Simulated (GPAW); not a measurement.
# Collinear magnetic orders of CrTe4Au with GPAW

Wanted: the moments of CrTe4Au and the energy of each order that was tried.

Main program and level: GPAW 26.7.0; PBE with U = 3.5 eV on Cr d; plane waves with GPAW's PAW setups, scalar-relativistic.

## Step 1: The starting structure

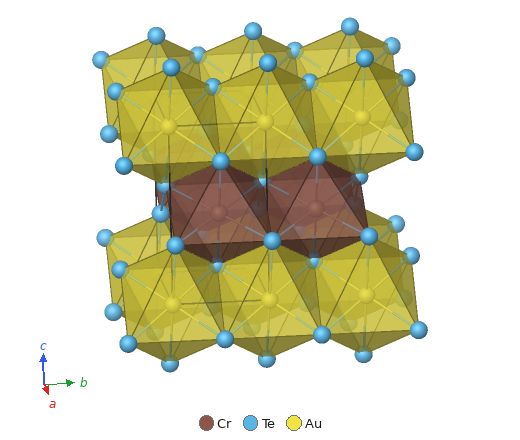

The starting structure, seen slightly off an axis (chromium brown, tellurium blue, gold yellow). 1×2×1 cells are drawn. Some periodic images of atoms are drawn too.

Coordinates:

```
Cr Te Au
1.0
     5.60790    0.00000    0.00000
     0.00000    4.04164    0.00000
    -0.14488    0.00000    7.57168
Cr Te Au
1 4 1
Direct
  0.00000 0.50000 0.50000
  0.78514 0.50000 0.17000
  0.70269 0.00000 0.61606
  0.21486 0.50000 0.83000
  0.29731 0.00000 0.38394
  0.00000 0.00000 0.00000
```

The cell comes from a database of computed structures and need not be the stable phase.

## Step 2: Order 1, typed as ferro +

Parallel moments need no larger cell; this start tests for a ferromagnetic state only. A Hubbard U of customary size acts on the open shell; it was not fitted to this crystal.

order1.py reads:

```python
import json
import numpy as np
from ase import Atoms
from ase.parallel import paropen, parprint
from gpaw import GPAW

atoms = Atoms(['Cr', 'Te', 'Te', 'Te', 'Te', 'Au'],
    cell=[[5.60789917, 0.0, 0.0],
         [0.0, 4.04164281, 0.0],
         [-0.14487785, 0.0, 7.57168336]],
    scaled_positions=[[0.0, 0.5, 0.5],
         [0.78514469, 0.5, 0.16999537],
         [0.70268527, 0.0, 0.61605974],
         [0.21485531, 0.5, 0.83000463],
         [0.29731473, 0.0, 0.38394026],
         [0.0, 0.0, 0.0]],
    pbc=True,
    magmoms=[3.0, 0.0, 0.0, 0.0, 0.0, 0.0])
atoms.calc = GPAW(mode={'name': 'pw', 'ecut': 550},
    xc='PBE',
    kpts={'size': (6, 6, 6), 'gamma': True},
    occupations={'name': 'fermi-dirac', 'width': 0.05},
    convergence={'density': 1e-05, 'energy': 1e-05},
    maxiter=200,
    setups={'Cr': ':d,3.5'},
    symmetry={'tolerance': 1e-4},
    txt='order1.txt')
e = atoms.get_potential_energy(force_consistent=True)
res = {'free_energy': e, 'energy_sigma0': atoms.get_potential_energy(), 'fermi_energy': atoms.calc.get_fermi_level()}
res['moments'] = atoms.get_magnetic_moments().tolist()
res['total'] = atoms.get_magnetic_moment()
parprint('site moments (muB):', np.round(res['moments'], 3))
parprint(f"total moment: {res['total']:.3f} muB")
parprint(f'free energy: {e:.6f} eV')
atoms.calc.write('order1.gpw')
with paropen('results.json', 'w') as f:
    json.dump(res, f)
```

Run with:

```console
$ OMP_NUM_THREADS=1 mpirun -n 4 gpaw python order1.py > order1.log
```

Numbers of over 12 decimals in the logs are rounded to 6 here.

The log of the run:

```text
site moments (muB): [ 3.395e+00 -6.500e-02 -1.320e-01 -6.500e-02 -1.320e-01  1.000e-03]
total moment: 3.073 muB
free energy: -25.088014 eV

--- order1.txt ---
Input parameters:
  mode=PW(ecut=550),
  convergence={'density': 1e-05, 'energy': 1e-05},
  kpts=MonkhorstPack(size=(6, 6, 6), gamma=True),
  maxiter=200,
  occupations=Occupations(name='fermi-dirac', width=0.05),
  setups={'Cr': ':d,3.5'},
  symmetry=Symmetry(tolerance=0.0001),
  xc=XC(name='PBE')

Diagonalizing LCAO Hamiltonian
Converting LCAO to pw mode

            Te

         Cr      Te

           Te
                    Te

       Au

Atoms  # Å, Bohr magnetons
|   | symbol |         x |        y |        z |    initial magnetic moments |
|---|--------|-----------|----------|----------|-----------------------------|
| 0 |     Cr | -0.072439 | 2.020821 | 3.785842 | ( 0.0000,  0.0000,  3.0000) |
| 1 |     Te |  4.378384 | 2.020821 | 1.287151 | ( 0.0000,  0.0000,  0.0000) |
| 2 |     Te |  3.851335 | 0.000000 | 4.664609 | ( 0.0000,  0.0000,  0.0000) |
| 3 |     Te |  1.084638 | 2.020821 | 6.284532 | ( 0.0000,  0.0000,  0.0000) |
| 4 |     Te |  1.611687 | 0.000000 | 2.907074 | ( 0.0000,  0.0000,  0.0000) |
| 5 |     Au |  0.000000 | 0.000000 | 0.000000 | ( 0.0000,  0.0000,  0.0000) |

Unit cell  # Å
| periodic |         x |        y |        z |  lengths |    angles |
|----------|-----------|----------|----------|----------|-----------|
|      yes |  5.607899 | 0.000000 | 0.000000 | 5.607899 | 90.000000 |
|      yes |  0.000000 | 4.041643 | 0.000000 | 4.041643 | 91.096173 |
|      yes | -0.144878 | 0.000000 | 7.571683 | 7.573069 | 90.000000 |

Number of symmetries: 4

BZ-sampling:
  Number of BZ points: 216
  Number of IBZ points: 80

  Monkhorst-Pack size: [6, 6, 6]
  Monkhorst-Pack shift: [0.083333, 0.083333, 0.083333]

K-points  # in reciprocal-cell coordinates
|     |                                coordinates |     weight |
|-----|--------------------------------------------|------------|
|   0 | (  0.00000000,   0.00000000,   0.00000000) | 0.00462963 |
|   1 | (  0.00000000,   0.00000000,   0.16666667) | 0.00925926 |
|   2 | (  0.00000000,   0.00000000,   0.33333333) | 0.00925926 |
|   3 | (  0.00000000,   0.00000000,   0.50000000) | 0.00462963 |
|   4 | (  0.00000000,   0.16666667,   0.00000000) | 0.00925926 |
|   5 | (  0.00000000,   0.16666667,   0.16666667) | 0.01851852 |
|   6 | (  0.00000000,   0.16666667,   0.33333333) | 0.01851852 |
|   7 | (  0.00000000,   0.16666667,   0.50000000) | 0.00925926 |
|   8 | (  0.00000000,   0.33333333,   0.00000000) | 0.00925926 |
|   9 | (  0.00000000,   0.33333333,   0.16666667) | 0.01851852 |
| ... |                                            |            |
|  79 | (  0.50000000,   0.50000000,   0.50000000) | 0.00462963 |

Plane wave coefficients: 5055
Cutoff: 550.0 eV

Spin-components: 2 (collinear spins)
Bands:           31
Projectors:      32
Spin-degeneracy: 1
Datatype:        complex128

Parallelization:
  kpt:    4
  domain: 1
  band:   1

Density:
  Valence electrons: 41.0
  Components: 2
  Grid points: [32 24 42]
  Charge: 0.0  # |e|

Potential:
  Grid points: [32 24 42]

species:
  Cr:
    name:    Chromium
    Z:       24.0
    valence: 6
    core:    18
    charge:  0.0  # [|e|]
    Hubbard: {U: 3.5,  # eV
              l: 2,
              scale: True}
    compensation charges:
      type: gauss
      rc: 0.35  # [Å]
      lmax: 2
    cutoffs:
      filter: 2.14  # [Å]
      core: 3.04  # [Å]
    projectors
    | kind |    occ | energy [eV] | rcut [Å] |
    |------|--------|-------------|----------|
    |   4s |  1.000 |      -4.007 |    1.164 |
    |   4p |  0.000 |      -0.989 |    1.217 |
    |   3d |  5.000 |      -2.913 |    1.111 |
    |    s |        |      23.205 |    1.164 |
    |    p |        |      26.223 |    1.217 |
    |    d |        |      24.299 |    1.111 |

    Using partial waves for Cr as LCAO basis

  Te:
    name:    Tellurium
    Z:       52.0
    valence: 6
    core:    46
    charge:  0.0  # [|e|]
    compensation charges:
      type: gauss
      rc: 0.36  # [Å]
      lmax: 2
    cutoffs:
      filter: 2.09  # [Å]
      core: 3.17  # [Å]
    projectors
    | kind |    occ | energy [eV] | rcut [Å] |
    |------|--------|-------------|----------|
    |   5s |  2.000 |     -15.089 |    1.180 |
    |   5p |  4.000 |      -5.955 |    1.196 |
    |    s |        |      12.123 |    1.180 |
    |    p |        |      21.256 |    1.196 |
    |    d |        |       0.000 |    1.238 |

    Using partial waves for Te as LCAO basis

  Au:
    name:    Gold
    Z:       79.0
    valence: 11
    core:    68
    charge:  0.0  # [|e|]
    compensation charges:
      type: gauss
      rc: 0.42  # [Å]
      lmax: 2
    cutoffs:
      filter: 2.33  # [Å]
      core: 2.81  # [Å]
    projectors
    | kind |    occ | energy [eV] | rcut [Å] |
    |------|--------|-------------|----------|
    |   6s |  1.000 |      -5.728 |    1.323 |
    |   6p |  0.000 |      -0.775 |    1.323 |
    |   5d | 10.000 |      -6.891 |    1.323 |
    |    s |        |      21.484 |    1.323 |
    |    p |        |      26.436 |    1.323 |
    |    d |        |      20.321 |    1.323 |

    Using partial waves for Au as LCAO basis

Reference energy: -1284343.382294  # eV

eigensolver:
  PPCG
  Converge bands: occupied
  niter=2

density mixing:
  MSR1-Mixer
  Pratt-step length: 0.05
  Maximum mixing coefficient: 0.75
  Old densities: 10
  SVD Regularization: 0.005
  Good broyden scale: 1.0
  Trust region scale: 1.0
  Backstep threshold: 4.0
  History deletion threshold: 6.0
  Fourier metric: weight=20.0, sigma=0.015

occupation numbers:
  Fermi-Dirac:
    width: 0.0500  # eV

poisson solver:
  ecut: 4400.0  # eV

xc functional:
  name: PBE with 2 nearest neighbor stencil

convergence criteria:
- Maximum integral of absolute [dens]ity change: 1e-05 electrons / valence electron
- Maximum [total energy] change in last 3 cyles: 1e-05 eV / valence electron
- Maximum integral of absolute [eigenst]ate change: 4e-08 eV^2 / valence electron
maximum number of iterations: 200

SCF iterations
|iter     |      energy | eigst |  dens |  magmom |
|---------|-------------|-------|-------|---------|
|iter:   1|       0s |  -28.139052 | +0.13 |       |  +2.9819|
|iter:   2|       7s |  -24.621710 | -1.22 | -0.71 |  +2.9550|
|iter:   3|      14s |  -24.250812 | -1.96 | -0.87 |  +2.9955|
|iter:   4|      21s |  -24.411412 | -1.95 | -0.97 |  +3.0516|
|iter:   5|      28s |  -24.794714 | -2.43 | -1.13 |  +3.0656|
|iter:   6|      34s |  -25.038321 | -2.12 | -1.33 |  +3.0381|
|iter:   7|      41s |  -25.076453 | -2.60 | -1.72 |  +3.0284|
|iter:   8|      48s |  -25.080929 | -3.30 | -2.12 |  +3.0367|
|iter:   9|      55s |  -25.082703 | -4.20 | -2.44 |  +3.0572|
|iter:  10|      61s |  -25.083828 | -4.62 | -2.67 |  +3.0817|
|iter:  11|      68s |  -25.083783 | -4.45 | -2.70 |  +3.0864|
|iter:  12|      75s |  -25.083815c| -4.16 | -2.88 |  +3.0801|
|iter:  13|      81s |  -25.083841c| -4.59 | -3.06 |  +3.0733|
|iter:  14|      88s |  -25.083874c| -6.40 | -3.59 |  +3.0725|
|iter:  15|      95s |  -25.083907c| -6.46 | -3.87 |  +3.0721|
|iter:  16|     101s |  -25.083925c| -6.62 | -4.05 |  +3.0724|
|iter:  17|     108s |  -25.083929c| -7.34 | -4.09 |  +3.0727|
|iter:  18|     113s |  -25.083930c| -7.75c| -4.52 |  +3.0729|
|iter:  19|     116s |  -25.083931c| -7.74c| -5.01c|  +3.0729|

Converged in 19 steps
Energy contributions relative to reference atoms: (reference = -1284343.382294)

Energy contributions:
  Kinetic:          20.844598
  Coulomb:         -24.528695
  Zero:              0.782213
  External:          0.000000
  Xc:              -22.177964
  Entropy:          -0.008165
  Spinorbit:         0.000000
  ----------------------------
  Free energy:     -25.088014
  Extrapolated:    -25.083931

dipole moment: (-32.324298, -48.488911, -26.224326)  # |e|*Ang

Total magnetic moment: (0.000000, 0.000000, 3.072949)

Local magnetic moments
|        x |        y |         z |
|----------|----------|-----------|
| 0.000000 | 0.000000 |  3.395021 |  # Cr   0
| 0.000000 | 0.000000 | -0.064575 |  # Te   1
| 0.000000 | 0.000000 | -0.131761 |  # Te   2
| 0.000000 | 0.000000 | -0.064575 |  # Te   3
| 0.000000 | 0.000000 | -0.131761 |  # Te   4
| 0.000000 | 0.000000 |  0.001276 |  # Au   5

Fermi level: 6.044
Eigenvalues  # (at kpt = [0.000, 0.000, 0.000])
| band index |      eig [eV] | occ [0-1] |      eig [eV] | occ [0-1] |
|------------|---------------|-----------|---------------|-----------|
|          0 |        -6.784 |     1.000 |        -6.861 |     1.000 |
|        ... |               |           |               |           |
|         12 |         2.658 |     1.000 |         3.381 |     1.000 |
|         13 |         2.793 |     1.000 |         3.695 |     1.000 |
|         14 |         3.010 |     1.000 |         4.233 |     1.000 |
|         15 |         3.325 |     1.000 |         4.812 |     1.000 |
|         16 |         3.442 |     1.000 |         5.127 |     1.000 |
|         17 |         3.758 |     1.000 |         5.352 |     1.000 |
|         18 |         3.864 |     1.000 |         5.995 |     0.727 |
|         19 |         4.709 |     1.000 |         6.988 |     0.000 |
|         20 |         5.459 |     1.000 |         7.830 |     0.000 |
|         21 |         6.092 |     0.277 |         8.323 |     0.000 |
|         22 |         7.206 |     0.000 |         8.700 |     0.000 |
|         23 |         7.277 |     0.000 |         9.311 |     0.000 |
|         24 |         7.955 |     0.000 |        10.087 |     0.000 |
|         25 |         8.215 |     0.000 |        10.110 |     0.000 |
|         26 |         9.189 |     0.000 |        10.508 |     0.000 |
|         27 |         9.278 |     0.000 |        10.618 |     0.000 |
|        ... |               |           |               |           |
|         30 |        11.860 |     0.000 |        12.191 |     0.000 |

No gap
No difference between direct/indirect transitions
```

The job ended after 2.2 min (4 MPI ranks of Intel Xeon Platinum 8488C (Sapphire Rapids), shared host; peak memory 1.5 GiB).

Spin moment in the augmentation sphere by atom:

| atom | spin moment in the augmentation sphere (μB) |
| --- | --- |
| Cr1 | 3.40 |
| Te2 | -0.06 |
| Te3 | -0.13 |
| Te4 | -0.06 |
| Te5 | -0.13 |
| Au6 | 0.00 |

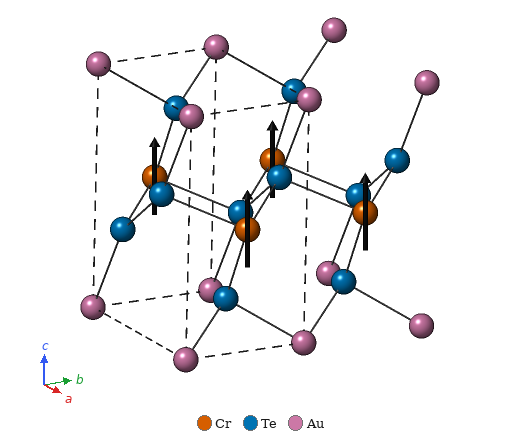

Spin moment in the augmentation sphere as arrows, the longest 3.40 μB. Up and down stand for the sign. Arrows give size and sign along the axis of quantisation, drawn up and down the page. 1×2×1 cells are drawn. Some periodic images of atoms are drawn too.

Numbers from this step:

```
magnetization : 3.073 μB
final state   : ferromagnetic
```

After 19 cycles the largest moment stands at 3.40 μB.

(Part 1 of 2 ends here.)

[Logs and program files are shortened in this print: banners, set-up blocks, solver, clock and traceback lines can be left out without a mark of their own.]

[Logs are printed without paths, hosts, clocks, repeated set-up lines and the standing remarks that a program may print on its own settings, such as how far it seeks lower states.]

[Hosts, paths, dates, database ids (printed as entryN), source tags and the programs' standing remarks are cut or masked in the printed files.]

[Where a cell is said to come from a database of computed structures, the database is the Materials Project.]
